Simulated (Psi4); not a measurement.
# SiH2Cl2 (SMILES Cl[SiH2]Cl) at TPSSh/6-311+G(d,p)

What is the vertical singlet–triplet gap of SiH2Cl2 at TPSSh/6-311+G**? 

The results are computed with Psi4 1.11.

1 further run of the same task is left out (set aside as unsound or not needed).

**Measured values to compare with.**

From NIST CCCBDB, for the gas: dipole moment 1.13 D.

The results are compared with them further down.

### 1 The structure to begin with

The species is SiH2Cl2 (5 atoms), meant as a singlet with charge 0. SMILES: `Cl[SiH2]Cl`. Geometry: relaxed at PBE0-D4/def2-TZVP.

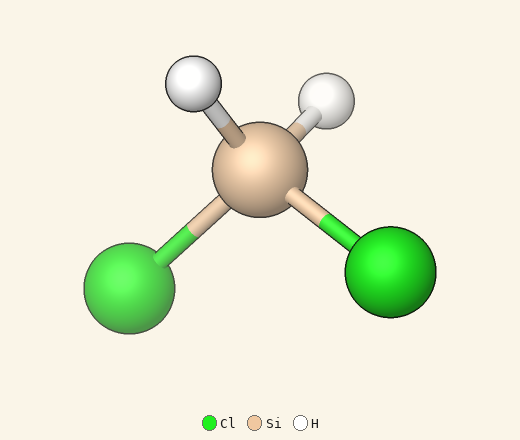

Viewed from a chosen angle; chlorine green, silicon light orange, hydrogen white.

### 2 Energy and gradient at TPSSh/6-311+G(d,p)

The input, job.py:

```python
import psi4

psi4.set_memory(1600000000)
psi4.set_num_threads(1)
psi4.core.set_output_file('cl2h2si.out', False)

geom = psi4.geometry("""
0 1
Cl    -1.95794524    -0.74341826     3.04113625
Si     0.25851453    -0.13549336    -0.05461309
Cl    -1.51026912     2.26162423    -2.50199739
H      0.66518360    -2.57418493    -1.34397322
H      2.63900253     1.05182156     0.78121278
units bohr
symmetry c1
no_reorient
no_com
""")

psi4.set_options({
    'puream': True,
    'e_convergence': 1e-09,
    'd_convergence': 1e-08,
    'scf_type': 'pk',
    'dft_radial_points': 99,
    'dft_spherical_points': 590,
})

e, wfn = psi4.gradient('tpssh/6-311+G**', return_wfn=True)
psi4.oeprop(wfn, 'DIPOLE', 'MAYER_INDICES', 'QUADRUPOLE', title='TPSSH')
print('gradient / Eh bohr^-1')
print(e.np.round(6))
print(f'energy = {wfn.energy():.10f} Eh')
for k, v in sorted(psi4.core.scalar_variables().items()):
    print(f'{k:45s} {v:18.10f}')
```

The run is started by

```console
python job.py
```

cl2h2si.out:

```text
[...]
  Running in c1 symmetry.
[...]
  Nuclear repulsion =  191.963421061022473
[...]
  Multiplicity = 1
[...]
  Nalpha       = 25
  Nbeta        = 25
[...]
    Number of basis functions: 102
[...]
   @RKS iter   1: -1211.20759094182677   -9.48579e-02   4.08237e-03 DIIS/ADIIS
[...]
   @RKS iter  10: -1211.26226614420852   -2.27374e-13   1.46004e-09 DIIS
[...]
    Orbital Energies [Eh]
    ---------------------
    Doubly Occupied:
       1A   -101.406500     2A   -101.406495     3A    -66.057683
       4A     -9.396770     5A     -9.396761     6A     -7.144958
       7A     -7.144952     8A     -7.138253     9A     -7.138246
      10A     -7.137876    11A     -7.137869    12A     -5.293394
      13A     -3.643510    14A     -3.641230    15A     -3.638064
      16A     -0.840079    17A     -0.815281    18A     -0.543966
      19A     -0.411163    20A     -0.407587    21A     -0.407151
      22A     -0.337872    23A     -0.331656    24A     -0.322373
      25A     -0.313938
[...]
  @RKS Final Energy: -1211.26226614420852
   => Energetics <=
    Nuclear Repulsion Energy =            191.9634210610224727
    One-Electron Energy =               -2055.4618411264100359
    Two-Electron Energy =                 722.8900203106564959
    DFT Exchange-Correlation Energy =     -70.6538663894775283
    Empirical Dispersion Energy =           0.0000000000000000
    VV10 Nonlocal Energy =                  0.0000000000000000
    Total Energy =                      -1211.2622661442087519
[...]
  -Total Gradient:
     Atom            X                  Y                   Z
    ------   -----------------  -----------------  -----------------
       1        0.003313358864     0.001327794320    -0.005344649125
       2       -0.007038606039     0.003174730364     0.001127230485
       3        0.002546463902    -0.003975961889     0.004415889749
       4        0.000326844969    -0.000729263887    -0.000373500142
       5        0.000839184263     0.000208420320     0.000177114487
[...]
 Multipole Moments:
 ------------------------------------------------------------------------------------
     Multipole            Electronic (a.u.)      Nuclear  (a.u.)        Total (a.u.)
 ------------------------------------------------------------------------------------
 L = 1.  Multiply by 2.5417464519 to convert [e a0] to [Debye]
 Dipole X            :         52.5803038          -52.0362546            0.5440493
 Dipole Y            :        -22.6344124           22.3902311           -0.2441813
 Dipole Z            :         -7.9266087            7.8380169           -0.0885918
 Magnitude           :                                                    0.6028786
 L = 2.  Multiply by 1.3450342976 to convert [e a0^2] to [Debye ang]
 Quadrupole XX       :       -142.0050837          112.2882807          -29.7168030
 Quadrupole XY       :         32.8629524          -32.7484367            0.1145157
[...]
```

Standard output:

```text
gradient / Eh bohr^-1
[[ 0.003313  0.001328 -0.005345]
 [-0.007039  0.003175  0.001127]
 [ 0.002546 -0.003976  0.004416]
 [ 0.000327 -0.000729 -0.000374]
 [ 0.000839  0.000208  0.000177]]
energy = -1211.2622661442 Eh
CURRENT ENERGY                                  -1211.2622661442
CURRENT REFERENCE ENERGY                        -1211.2622661442
DD SOLVATION ENERGY                                 0.0000000000
DFT FUNCTIONAL TOTAL ENERGY                     -1211.2622661442
DFT TOTAL ENERGY                                -1211.2622661442
DFT VV10 ENERGY                                     0.0000000000
DFT XC ENERGY                                     -70.6538663895
GRID ELECTRONS ALPHA                               24.9999995846
GRID ELECTRONS BETA                                24.9999995846
GRID ELECTRONS TOTAL                               49.9999991692
NUCLEAR REPULSION ENERGY                          191.9634210610
ONE-ELECTRON ENERGY                             -2055.4618411264
PCM POLARIZATION ENERGY                             0.0000000000
PE ENERGY                                           0.0000000000
SCF ITERATION ENERGY                            -1211.2622661442
SCF ITERATIONS                                     10.0000000000
SCF TOTAL ENERGY                                -1211.2622661442
TWO-ELECTRON ENERGY                               722.8900203107
XC GRID RADIAL POINTS                              99.0000000000
XC GRID SPHERICAL POINTS                          590.0000000000
XC GRID TOTAL POINTS                           281760.0000000000
```

Wall time 21 s (1 thread of Intel Xeon 6975P-C (Granite Rapids), shared host); peak memory 0.72 GiB.

### 3 The triplet at the same level

The input, input.dat:

```
memory 1600 MB

molecule mol {
  0 3
  Cl    -1.036100    -0.393400     1.609300
  Si     0.136800    -0.071700    -0.028900
  Cl    -0.799200     1.196800    -1.324000
  H      0.352000    -1.362200    -0.711200
  H      1.396500     0.556600     0.413400
  symmetry c1
}

set globals {
  basis                6-311+G**
  reference            uks
  puream               true
  e_convergence        1e-09
  d_convergence        1e-08
  scf_type             pk
  dft_radial_points    99
  dft_spherical_points 590
  maxiter              200
}

energy_value, wavefunction = gradient('tpssh', return_wfn=True)
oeprop(wavefunction, 'QUADRUPOLE', 'LOWDIN_CHARGES', 'DIPOLE')
```

The run is started by

```console
psi4 input.dat output.dat -n 1
```

output.dat, shortened:

```text
[...]
  Running in c1 symmetry.
[...]
  Nuclear repulsion =  191.963420987880852
[...]
  Multiplicity = 3
[...]
  Nalpha       = 26
  Nbeta        = 24
[...]
    Number of basis functions: 102
[...]
   @UKS iter   1: -1210.91606228419391    1.96671e-01   4.34078e-03 ADIIS/DIIS
[...]
   @UKS iter  26: -1211.00548708570523   -1.04592e-11   5.41233e-09 DIIS
[...]
   @S^2 Observed:                2.003480964E+00
[...]
  @UKS Final Energy: -1211.00548708570523
   => Energetics <=
    Nuclear Repulsion Energy =            191.9634209878808520
    One-Electron Energy =               -2054.5382053647854264
    Two-Electron Energy =                 722.1459845651014575
    DFT Exchange-Correlation Energy =     -70.5766872739022233
    Empirical Dispersion Energy =           0.0000000000000000
    VV10 Nonlocal Energy =                  0.0000000000000000
    Total Energy =                      -1211.0054870857052265
[...]
  -Total Gradient:
     Atom            X                  Y                   Z
    ------   -----------------  -----------------  -----------------
       1        0.019869936836     0.024874017447    -0.060889245008
       2       -0.011839952088     0.005699416726     0.001255264075
       3        0.010961705909    -0.039151244573     0.056627309322
       4       -0.007196635913     0.008525129076     0.003985625255
       5       -0.011809571059     0.000059193086    -0.000976582693
[...]
 Multipole Moments:
 ------------------------------------------------------------------------------------
     Multipole            Electronic (a.u.)      Nuclear  (a.u.)        Total (a.u.)
 ------------------------------------------------------------------------------------
 L = 1.  Multiply by 2.5417464519 to convert [e a0] to [Debye]
 Dipole X            :         -3.2108403            3.3608640            0.1500237
 Dipole Y            :          1.4430054           -1.5089095           -0.0659041
 Dipole Z            :          0.5198489           -0.5468273           -0.0269784
 Magnitude           :                                                    0.1660671
 L = 2.  Multiply by 1.3450342976 to convert [e a0^2] to [Debye ang]
 Quadrupole XX       :        -90.2499149           58.3587531          -31.8911618
 Quadrupole XY       :         10.6383049           -9.5477863            1.0905185
[...]
```

Wall time 67 s (1 thread of Intel Xeon 6975P-C (Granite Rapids), shared host); peak memory 0.72 GiB.

### 4 Outcome

Level: TPSSh/6-311+G**.

| quantity | value |
| --- | --- |
| singlet: total energy | -1211.26227 Eh |
| singlet: dipole moment | 1.53 D |
| singlet: HOMO energy | -8.54 eV |
| singlet: LUMO energy | -0.67 eV |
| singlet: HOMO–LUMO gap | 7.87 eV |
| singlet: largest force on an atom | 0.401 eV/Å |
| triplet: total energy | -1211.00549 Eh |
| triplet: dipole moment | 0.42 D |
| triplet: HOMO energy (highest over α and β) | -1.98 eV |
| triplet: ⟨S²⟩ | 2.003 |
| triplet: largest force on an atom | 3.585 eV/Å |
| vertical energy of the triplet above the singlet | 6.987 eV |

At this shape the triplet lies 6.99 eV (161 kcal/mol) above the singlet. The largest force (singlet) is 0.40 eV/Å: the shape isn't a stationary point for this species at this level. At TPSSh/6-311+G**: The measured dipole moment is 1.13 D (NIST CCCBDB); the computed value is 0.40 D (36 %) too high.
